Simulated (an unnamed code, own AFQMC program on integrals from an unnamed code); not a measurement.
# B₂ (singlet): quantum Monte Carlo beside coupled cluster at distance B1–B2 = 3.619 Å, cc-pVDZ

How near does AFQMC come to the top of the ladder for B₂ (singlet)?

Program: unnamed code, Gaussian basis, and an in-house AFQMC program on its integrals; all values are calculated. Level of theory: cc-pVDZ, frozen cores. These are calculated values, not measurements.

The runs, in order: Full CI; CCSD(T) on RHF; PBE (unrestricted); Full CI; r2SCAN (unrestricted); PBE0 (unrestricted); B3LYP (unrestricted); CCSDT(Q) on RHF; wB97M-V (unrestricted); B2PLYP (unrestricted); CCSDTQ on RHF; Phaseless AFQMC, CISD trial on RHF; UHF; CCSD(T) on UHF; Full CI; Full CI (triplet); CCSDTQ on UHF; Phaseless AFQMC, CISD trial on UHF; Phaseless AFQMC, CISD trial on UHF.

12 further runs of the same task are left out: 3 for a known fault of the program, 9 that didn't finish.

**1. The geometry**

The geometry derives from a PBE0/def2-TZVP stationary point (not a proven minimum). One bond is set to the value named and the two fragments are kept rigid.

2 atoms, charge 0, spin multiplicity 1.

Atoms are counted from 1 here; the program's logs count them from 0.

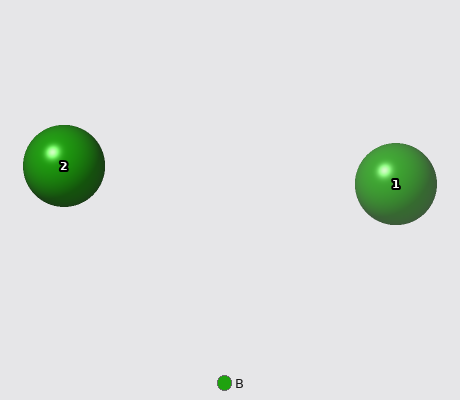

The geometry (boron green); atoms are numbered from 1 in the order of the file.

**2. Full CI**

Contents of in.yaml:

```yaml
crystal:
  periodic: [false, false, false]
  atoms:
    - {symbol: B, position_ang: [0.000000, 0.000000, 0.000000]}
    - {symbol: B, position_ang: [0.000000, 0.000000, 3.619000]}
basis:
  gaussian: {orbitals: cc-pVDZ}
correlation: {method: fci, electrons: outside_noble_gas}
```

Launch:

```console
dft run in.yaml --threads 1 --pin off --events-out ev --progress --plain --max-ram 24576MiB --backend cuda --devices 0, --max-vram 18GiB
```

Output, cut to the lines that bear on the results:

```text
Functional definition: HF
  name "HF"
  cite "Fock, Z. Phys. 61, 126 (1930) doi:10.1007/BF01340294"
  parent pbe
[...]
482 factors; integrals over basis functions are off by at most 4.8e-8 eV
[...]
mean field -1332.67389007 eV, -48.9748621412 hartree, gradient 2.2e-6 eV, S^2 0.000000; 2 other end points of the search recorded, 0 dependent functions left out; unrestricted orbitals would lower it
[...]
unrestricted determinant -1335.00390388 eV, -49.0604885695 hartree, S^2 1.0246
2 core orbitals not correlated: weight in the atoms' cores, before any rotation towards them, 1.000 or more for the frozen orbitals, at most 0.000 for the correlated occupied ones
reference -1332.67389007 eV, -48.9748621412 hartree; 3, 3 occupied and 23, 23 virtual orbitals, 482 factors
state -1338.38724162 eV, -49.1848239381 hartree
Total energy: -1338.38724162 eV, -49.1848239381 hartree
```

Run time: 7.5 s. Hardware: 1 × NVIDIA H100 80GB HBM3 with 1 thread of AMD EPYC 7R13 (Zen 3), shared host; peak host memory 1.5 GiB.

From the report: 845,472 determinants, symmetry Ag.

**3. CCSD(T) on RHF**

Changes to in.yaml since step 2:

```diff
@@ -7,2 +7,3 @@
   gaussian: {orbitals: cc-pVDZ}
-correlation: {method: fci, electrons: outside_noble_gas}
+magnetization: {spin_polarized: false}
+correlation: {method: ccsd_t, electrons: outside_noble_gas, hamiltonian_folder: ham}
```

Same command.

Output, cut to the lines that bear on the results:

```text
Functional definition: HF
  name "HF"
  cite "Fock, Z. Phys. 61, 126 (1930) doi:10.1007/BF01340294"
  parent pbe
[...]
266 factors; integrals over basis functions are off by at most 3.5e-4 eV
[...]
mean field -1332.67389487 eV, -48.9748623177 hartree, gradient 2.3e-6 eV, S^2 0.000000; 4 other end points of the search recorded, 0 dependent functions left out; unrestricted orbitals would lower it
[...]
reference -1332.67389487 eV, -48.9748623177 hartree; 3, 3 occupied and 23, 23 virtual orbitals, 266 factors
second order -3.41417877 eV of doubles, -0.00000000 eV of singles
cycle   1  -3.87613437 eV  change    -1.1e0 eV  update   1.5e-1
[...]
cycle  16  -5.30545096 eV  change    1.1e-6 eV  update   1.0e-6
perturbative correction -0.37557859 eV, -0.0138022587 hartree
WARN: these amplitudes may be one of several solutions (largest doubles amplitude 0.53, level shift 3.27 eV)
Total energy: -1338.35492443 eV, -49.1836363031 hartree
```

It took 3.1 s on 1 × NVIDIA H100 80GB HBM3 with 1 thread of AMD EPYC 7R13 (Zen 3), shared host; peak host memory 1.5 GiB.

From the report: correlation -5.6810 eV; T1 0.045; largest double amplitude 0.53. The report flags that the cluster equations may have other roots.

This run also writes the integrals to the folder ham.

**4. PBE (unrestricted)**

Contents of in.yaml:

```yaml
crystal:
  periodic: [false, false, false]
  atoms:
    - {symbol: B, position_ang: [0.000000, 0.000000, 0.000000]}
    - {symbol: B, position_ang: [0.000000, 0.000000, 3.619000]}
basis:
  gaussian: {orbitals: cc-pVDZ}
magnetization: {spin_polarized: true, initial_magnetization: 0}
hamiltonian: {xc: {name: PBE}}
output: {orbitals: {seedname: orbitals}}
```

Launch:

```console
dft run in.yaml --threads 1 --pin off --events-out ev --progress --plain --max-ram 8192MiB --backend cpu
```

Output, cut to the lines that bear on the results:

```text
Functional definition: PBE
  name "PBE"
  cite "Perdew, Burke & Ernzerhof, Phys. Rev. Lett. 77, 3865 (1996) doi:10.1103/PhysRevLett.77.3865"
  parent pbe
[...]
308 factors; their error is unknown
[...]
mean field -1339.52427290 eV, -49.2266090668 hartree, gradient 8.6e-6 eV, S^2 0.933378; 29 other end points of the search recorded, 0 dependent functions left out
reference -1339.52430259 eV, -49.2266101580 hartree; 5, 5 occupied and 23, 23 virtual orbitals, 308 factors
Total energy: -1339.52430259 eV, -49.2266101580 hartree
```

Wall time 4 s (1 thread of AMD EPYC 7R13 (Zen 3), shared host); peak memory 1.5 GiB.

From the report: ⟨S²⟩ of the determinant 0.933 (pure singlet: 0.00). The determinant is far from a pure spin state, so its energy mixes those of several spin states (harmless only where they are near-degenerate, as at dissociation).

**5. Full CI**

Contents of in.yaml:

```yaml
hamiltonian:
  integrals:
    folder: ../ham
correlation: {method: fci}
```

Launch:

```console
dft run in.yaml --threads 1 --pin off --events-out ev --progress --plain --max-ram 24576MiB --backend cuda --devices 0, --max-vram 18GiB
```

Output:

```text
Functional definition: HF
  name "HF"
  cite "Fock, Z. Phys. 61, 126 (1930) doi:10.1007/BF01340294"
  parent pbe
  exchange = exact_x
  correlation = 0
reference -1332.67389487 eV, -48.9748623177 hartree; 3, 3 occupied and 23, 23 virtual orbitals, 266 factors
state -1338.38723083 eV, -49.1848235417 hartree
Total energy: -1338.38723083 eV, -49.1848235417 hartree
```

Run time: 6 s. Hardware: 1 × NVIDIA H100 80GB HBM3 with 1 thread of AMD EPYC 7R13 (Zen 3), shared host; peak host memory 1.5 GiB.

From the report: 845,472 determinants.

**6. r2SCAN (unrestricted)**

Contents of in.yaml:

```yaml
crystal:
  periodic: [false, false, false]
  atoms:
    - {symbol: B, position_ang: [0.000000, 0.000000, 0.000000]}
    - {symbol: B, position_ang: [0.000000, 0.000000, 3.619000]}
basis:
  gaussian: {orbitals: cc-pVDZ}
magnetization: {spin_polarized: true, initial_magnetization: 0}
hamiltonian: {xc: {name: r2SCAN}}
```

Launch:

```console
dft run in.yaml --threads 1 --pin off --events-out ev --progress --plain --max-ram 8192MiB --backend cpu
```

Output, cut to the lines that bear on the results:

```text
Functional definition: r2SCAN
  name "r2SCAN"
  cite "Furness, Kaplan, Ning, Perdew & Sun, J. Phys. Chem. Lett. 11, 8208 (2020) doi:10.1021/acs.jpclett.0c02405"
  cite "Furness, Kaplan, Ning, Perdew & Sun, J. Phys. Chem. Lett. 11, 9248 (2020) doi:10.1021/acs.jpclett.0c03077"
  parent r2scan
[...]
308 factors; their error is unknown
[...]
mean field -1340.81777578 eV, -49.2741444209 hartree, gradient 2.4e-6 eV, S^2 0.983386; 29 other end points of the search recorded, 0 dependent functions left out
reference -1340.81778654 eV, -49.2741448166 hartree; 5, 5 occupied and 23, 23 virtual orbitals, 308 factors
Total energy: -1340.81778654 eV, -49.2741448166 hartree
```

Wall time 11 s (1 thread of AMD EPYC 7R13 (Zen 3), shared host); peak memory 1.5 GiB.

From the report: ⟨S²⟩ of the determinant 0.983 (pure singlet: 0.00). The determinant is far from a pure spin state, so its energy mixes those of several spin states (harmless only where they are near-degenerate, as at dissociation).

**7. PBE0 (unrestricted)**

Changes to in.yaml since step 6:

```diff
@@ -8,2 +8,3 @@
 magnetization: {spin_polarized: true, initial_magnetization: 0}
-hamiltonian: {xc: {name: r2SCAN}}
+hamiltonian: {xc: {name: PBE0}}
+output: {orbitals: {seedname: orbitals}}
```

Launched as before.

Output, cut to the lines that bear on the results:

```text
Functional definition: PBE0
  name "PBE0"
  cite "Adamo & Barone, J. Chem. Phys. 110, 6158 (1999) doi:10.1063/1.478522"
  cite "Perdew, Burke & Ernzerhof, Phys. Rev. Lett. 77, 3865 (1996) doi:10.1103/PhysRevLett.77.3865"
  parent pbe
[...]
266 factors; integrals over basis functions are off by at most 3.5e-4 eV
[...]
mean field -1339.80117841 eV, -49.2367851569 hartree, gradient 9.3e-6 eV, S^2 0.971821; 14 other end points of the search recorded, 0 dependent functions left out
reference -1339.80120250 eV, -49.2367860419 hartree; 5, 5 occupied and 23, 23 virtual orbitals, 266 factors
Total energy: -1339.80120250 eV, -49.2367860419 hartree
```

Run time: 2.5 s. Hardware: 1 thread of AMD EPYC 7R13 (Zen 3), shared host; peak memory 1.5 GiB.

From the report: ⟨S²⟩ of the determinant 0.972 (pure singlet: 0.00). The determinant is far from a pure spin state, so its energy mixes those of several spin states (harmless only where they are near-degenerate, as at dissociation).

**8. B3LYP (unrestricted)**

Changes to in.yaml since step 7:

```diff
@@ -8,3 +8,2 @@
 magnetization: {spin_polarized: true, initial_magnetization: 0}
-hamiltonian: {xc: {name: PBE0}}
-output: {orbitals: {seedname: orbitals}}
+hamiltonian: {xc: {name: B3LYP}}
```

The command is unchanged.

Output, cut to the lines that bear on the results:

```text
Functional definition: B3LYP
  name "B3LYP"
  cite "Stephens, Devlin, Chabalowski & Frisch, J. Phys. Chem. 98, 11623 (1994) doi:10.1021/j100096a001"
  cite "Becke, Phys. Rev. A 38, 3098 (1988) doi:10.1103/PhysRevA.38.3098"
  cite "Lee, Yang & Parr, Phys. Rev. B 37, 785 (1988) doi:10.1103/PhysRevB.37.785"
  cite "Vosko, Wilk & Nusair, Can. J. Phys. 58, 1200 (1980) doi:10.1139/p80-159"
[...]
266 factors; integrals over basis functions are off by at most 3.5e-4 eV
[...]
mean field -1342.23768771 eV, -49.3263252221 hartree, gradient 6.4e-6 eV, S^2 0.961780; 18 other end points of the search recorded, 0 dependent functions left out
reference -1342.23789270 eV, -49.3263327553 hartree; 5, 5 occupied and 23, 23 virtual orbitals, 266 factors
Total energy: -1342.23789270 eV, -49.3263327553 hartree
```

Wall time 2.9 s (1 thread of AMD EPYC 7R13 (Zen 3), shared host); peak memory 1.5 GiB.

From the report: ⟨S²⟩ of the determinant 0.962 (pure singlet: 0.00). The determinant is far from a pure spin state, so its energy mixes those of several spin states (harmless only where they are near-degenerate, as at dissociation).

**9. CCSDT(Q) on RHF**

Changes to in.yaml since step 8:

```diff
@@ -7,3 +7,3 @@
   gaussian: {orbitals: cc-pVDZ}
-magnetization: {spin_polarized: true, initial_magnetization: 0}
-hamiltonian: {xc: {name: B3LYP}}
+magnetization: {spin_polarized: false}
+correlation: {method: ccsdt_q, electrons: outside_noble_gas}
```

Launch:

```console
dft run in.yaml --threads 1 --pin off --events-out ev --progress --plain --max-ram 24576MiB --backend cuda --devices 0, --max-vram 18GiB
```

Output, cut to the lines that bear on the results:

```text
Functional definition: HF
  name "HF"
  cite "Fock, Z. Phys. 61, 126 (1930) doi:10.1007/BF01340294"
  parent pbe
[...]
482 factors; integrals over basis functions are off by at most 4.8e-8 eV
[...]
mean field -1332.67389007 eV, -48.9748621412 hartree, gradient 2.2e-6 eV, S^2 0.000000; 4 other end points of the search recorded, 0 dependent functions left out; unrestricted orbitals would lower it
[...]
reference -1332.67389007 eV, -48.9748621412 hartree; 3, 3 occupied and 23, 23 virtual orbitals, 482 factors
second order -3.41420396 eV of doubles, -0.00000000 eV of singles
cycle   1  -3.87614560 eV  change    -1.1e0 eV  update   1.5e-1
[...]
cycle  27  -5.69810537 eV  change   -1.3e-7 eV  update   8.6e-8
perturbative correction -0.01155771 eV, -0.0004247381 hartree
WARN: these amplitudes may be one of several solutions (largest doubles amplitude 0.61, level shift 3.27 eV)
Total energy: -1338.38355315 eV, -49.1846883894 hartree
```

Run time: 12 s. Hardware: 1 × NVIDIA H100 80GB HBM3 with 1 thread of AMD EPYC 7R13 (Zen 3), shared host; peak host memory 1.5 GiB.

From the report: correlation -5.7097 eV; T1 0.048; largest double amplitude 0.61. The report flags that the cluster equations may have other roots.

**10. wB97M-V (unrestricted)**

Contents of in.yaml:

```yaml
crystal:
  periodic: [false, false, false]
  atoms:
    - {symbol: B, position_ang: [0.000000, 0.000000, 0.000000]}
    - {symbol: B, position_ang: [0.000000, 0.000000, 3.619000]}
basis:
  gaussian: {orbitals: cc-pVDZ}
magnetization: {spin_polarized: true, initial_magnetization: 0}
hamiltonian: {xc: {name: wB97M-V}}
output: {orbitals: {seedname: orbitals}}
```

Launch:

```console
dft run in.yaml --threads 1 --pin off --events-out ev --progress --plain --max-ram 8192MiB --backend cpu
```

Output, cut to the lines that bear on the results:

```text
Functional definition: wB97M-V
  name "wB97M-V"
  cite "Mardirossian & Head-Gordon, J. Chem. Phys. 144, 214110 (2016) doi:10.1063/1.4952647"
  cite "Becke, J. Chem. Phys. 107, 8554 (1997) doi:10.1063/1.475007"
  cite "Vydrov & Van Voorhis, J. Chem. Phys. 133, 244103 (2010) doi:10.1063/1.3521275"
  # Of w^i u^j: cxij and so on, Table III.
[...]
  gx(w, u) = 1 - cx + cx01*u + cx10*w
[...]
266 factors; integrals over basis functions are off by at most 3.5e-4 eV
92 factors; integrals over basis functions are off by at most 8.2e-6 eV
[...]
mean field -1341.42740680 eV, -49.2965479478 hartree, gradient 5.3e-6 eV, S^2 0.951831; 9 other end points of the search recorded, 0 dependent functions left out
reference -1341.42744130 eV, -49.2965492155 hartree; 5, 5 occupied and 23, 23 virtual orbitals, 266 factors
Total energy: -1341.42744130 eV, -49.2965492155 hartree
```

It took 5.5 s on 1 thread of AMD EPYC 7R13 (Zen 3), shared host; peak memory 1.5 GiB.

From the report: ⟨S²⟩ of the determinant 0.952 (pure singlet: 0.00). The determinant is far from a pure spin state, so its energy mixes those of several spin states (harmless only where they are near-degenerate, as at dissociation).

**11. B2PLYP (unrestricted)**

Changes to in.yaml since step 10:

```diff
@@ -8,3 +8,3 @@
 magnetization: {spin_polarized: true, initial_magnetization: 0}
-hamiltonian: {xc: {name: wB97M-V}}
-output: {orbitals: {seedname: orbitals}}
+hamiltonian: {xc: {name: B2PLYP}}
+correlation: {electrons: outside_noble_gas}
```

Launched as before.

Output, cut to the lines that bear on the results:

```text
Functional definition: B2PLYP
  name "B2PLYP"
  cite "Grimme, J. Chem. Phys. 124, 034108 (2006) doi:10.1063/1.2148954"
  cite "Becke, Phys. Rev. A 38, 3098 (1988) doi:10.1103/PhysRevA.38.3098"
  cite "Lee, Yang & Parr, Phys. Rev. B 37, 785 (1988) doi:10.1103/PhysRevB.37.785"
[...]
266 factors; integrals over basis functions are off by at most 3.5e-4 eV
[...]
mean field -1339.80632773 eV, -49.2369743906 hartree, gradient 3.9e-10 eV, S^2 0.996548; 13 other end points of the search recorded, 0 dependent functions left out
2 core orbitals not correlated: weight in the atoms' cores, before any rotation towards them, 1.000 or more for the frozen orbitals, at most 0.000 for the correlated occupied ones
reference -1339.80645866 eV, -49.2369792021 hartree; 3, 3 occupied and 23, 23 virtual orbitals, 266 factors
second order -2.70352117 eV of doubles, -0.00000000 eV of singles
Total energy: -1340.53640937 eV, -49.2638043962 hartree
```

Wall time 3.2 s (1 thread of AMD EPYC 7R13 (Zen 3), shared host); peak memory 1.5 GiB.

From the report: ⟨S²⟩ of the determinant 0.997 (pure singlet: 0.00). The determinant is far from a pure spin state, so its energy mixes those of several spin states (harmless only where they are near-degenerate, as at dissociation).

**12. CCSDTQ on RHF**

Contents of in.yaml:

```yaml
crystal:
  periodic: [false, false, false]
  atoms:
    - {symbol: B, position_ang: [0.000000, 0.000000, 0.000000]}
    - {symbol: B, position_ang: [0.000000, 0.000000, 3.619000]}
basis:
  gaussian: {orbitals: cc-pVDZ}
magnetization: {spin_polarized: false}
correlation: {method: ccsdtq, electrons: outside_noble_gas}
```

Launch:

```console
dft run in.yaml --threads 1 --pin off --events-out ev --progress --plain --max-ram 24576MiB --backend cuda --devices 0, --max-vram 18GiB
```

Output, cut to the lines that bear on the results:

```text
Functional definition: HF
  name "HF"
  cite "Fock, Z. Phys. 61, 126 (1930) doi:10.1007/BF01340294"
  parent pbe
[...]
482 factors; integrals over basis functions are off by at most 4.8e-8 eV
[...]
mean field -1332.67389007 eV, -48.9748621412 hartree, gradient 2.2e-6 eV, S^2 0.000000; 4 other end points of the search recorded, 0 dependent functions left out; unrestricted orbitals would lower it
[...]
reference -1332.67389007 eV, -48.9748621412 hartree; 3, 3 occupied and 23, 23 virtual orbitals, 482 factors
second order -3.41420396 eV of doubles, -0.00000000 eV of singles
cycle   1  -3.87614481 eV  change    -1.1e0 eV  update   1.5e-1
[...]
cycle  34  -5.71228752 eV  change   -2.0e-8 eV  update   2.2e-7
WARN: these amplitudes may be one of several solutions (largest doubles amplitude 0.61, level shift 3.27 eV)
Total energy: -1338.38617759 eV, -49.1847848357 hartree
```

It took 11 s on 1 × NVIDIA H100 80GB HBM3 with 1 thread of AMD EPYC 7R13 (Zen 3), shared host; peak host memory 1.5 GiB.

From the report: correlation -5.7123 eV; T1 0.048; largest double amplitude 0.61. The report flags that the cluster equations may have other roots.

**13. Phaseless AFQMC, CISD trial on RHF (settings varied)**

It reads the integrals that the CCSD(T) run on this determinant wrote.

Launch:

```console
afqmc ham --method phaseless --trial cisd --walkers 20 --populations 1 --least-time 40 --time-step 0.01 --steps-per-block 25 --equilibration-blocks 12 --max-blocks 160 --target-error 0.00116 --factor-cut 1e-05 --seed 2524 --taylor-order 6
```

Output:

```text
orbitals 26  electrons 3 3  factors 158 of 266
reference energy -48.97486232 Eh
CCSD correlation -0.19497075 Eh in 15 cycles, weight of the determinant in the CISD state 0.6804
energy of the start -49.169811 Eh
 block  time / (1/Eh)  mean weight  energy / Eh
     1     0.250  0.9975  -49.166887
     2     0.500  1.0000  -49.165572
     3     0.750  0.9991  -49.165276
     4     1.000  1.0010  -49.166678
     5     1.250  1.0010  -49.169309
     6     1.500  0.9971  -49.173696
     7     1.750  1.0004  -49.168187
     8     2.000  1.0022  -49.168814
     9     2.250  0.9998  -49.172044
    10     2.500  0.9965  -49.174751
    13     3.250  0.9997  -49.180806
    17     4.250  0.9963  -49.172570
    21     5.250  0.9996  -49.172888
    25     6.250  1.0048  -49.177648
    29     7.250  0.9997  -49.169011
    33     8.250  0.9953  -49.165424
    37     9.250  0.9931  -49.175667
    41    10.250  1.0031  -49.186333
    45    11.250  0.9944  -49.177527
    49    12.250  1.0038  -49.173180
    53    13.250  0.9993  -49.178057
    57    14.250  1.0032  -49.182101
    61    15.250  1.0021  -49.185080
    65    16.250  0.9957  -49.176072
    69    17.250  0.9966  -49.166016
    73    18.250  0.9960  -49.163749
    77    19.250  1.0071  -49.194156
    81    20.250  0.9938  -49.162231
    85    21.250  1.0078  -49.166255
    89    22.250  0.9969  -49.172012
    93    23.250  1.0048  -49.178734
    97    24.250  1.0060  -49.163496
   101    25.250  1.0014  -49.185180
   105    26.250  0.9979  -49.194331
   109    27.250  0.9954  -49.190469
   113    28.250  0.9956  -49.186267
   117    29.250  1.0034  -49.170405
   121    30.250  1.0104  -49.195145
   125    31.250  0.9977  -49.204562
   129    32.250  0.9981  -49.185544
   133    33.250  0.9997  -49.159828
   137    34.250  0.9991  -49.188414
   141    35.250  1.0054  -49.183901
   145    36.250  1.0043  -49.187624
   149    37.250  1.0016  -49.195441
   153    38.250  0.9996  -49.210490
   157    39.250  1.0033  -49.164996
   161    40.250  1.0027  -49.179383
   165    41.250  0.9985  -49.181414
   169    42.250  0.9990  -49.164334
blocks merged  error / Eh  count
     1  0.000920  160
     2  0.001131  80
     4  0.001256  40
     8  0.001452  20
    16  0.001812  10
energy -49.177286 +/- 0.001452 Eh
```

Energy -1338.1821 ± 0.0395 eV. Caveats: constraint bias not in the error; other roots. The error still grows with block length (0.0342 to 0.0493 eV), so the bar may be too small.

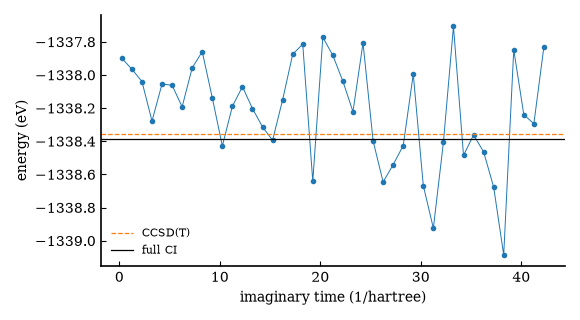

Block energies along the walk.

**14. UHF**

Contents of in.yaml:

```yaml
crystal:
  periodic: [false, false, false]
  atoms:
    - {symbol: B, position_ang: [0.000000, 0.000000, 0.000000]}
    - {symbol: B, position_ang: [0.000000, 0.000000, 3.619000]}
basis:
  gaussian: {orbitals: cc-pVDZ}
magnetization: {spin_polarized: true, initial_magnetization: 0}
hamiltonian: {xc: hf}
output: {orbitals: {seedname: orbitals}}
```

Launch:

```console
dft run in.yaml --threads 1 --pin off --events-out ev --progress --plain --max-ram 24576MiB --backend cuda --devices 0, --max-vram 18GiB
```

Output, cut to the lines that bear on the results:

```text
Functional definition: HF
  name "HF"
  cite "Fock, Z. Phys. 61, 126 (1930) doi:10.1007/BF01340294"
  parent pbe
[...]
266 factors; integrals over basis functions are off by at most 3.5e-4 eV
[...]
mean field -1335.00389560 eV, -49.0604882650 hartree, gradient 1.5e-6 eV, S^2 1.024584; 8 other end points of the search recorded, 0 dependent functions left out
reference -1335.00389560 eV, -49.0604882650 hartree; 5, 5 occupied and 23, 23 virtual orbitals, 266 factors
Total energy: -1335.00389560 eV, -49.0604882650 hartree
```

It took 3.5 s on 1 × NVIDIA H100 80GB HBM3 with 1 thread of AMD EPYC 7R13 (Zen 3), shared host; peak host memory 1.5 GiB.

From the report: ⟨S²⟩ of the determinant 1.025 (pure singlet: 0.00). The determinant is far from a pure spin state, so its energy mixes those of several spin states (harmless only where they are near-degenerate, as at dissociation).

(Continued in part 2 of 2.)
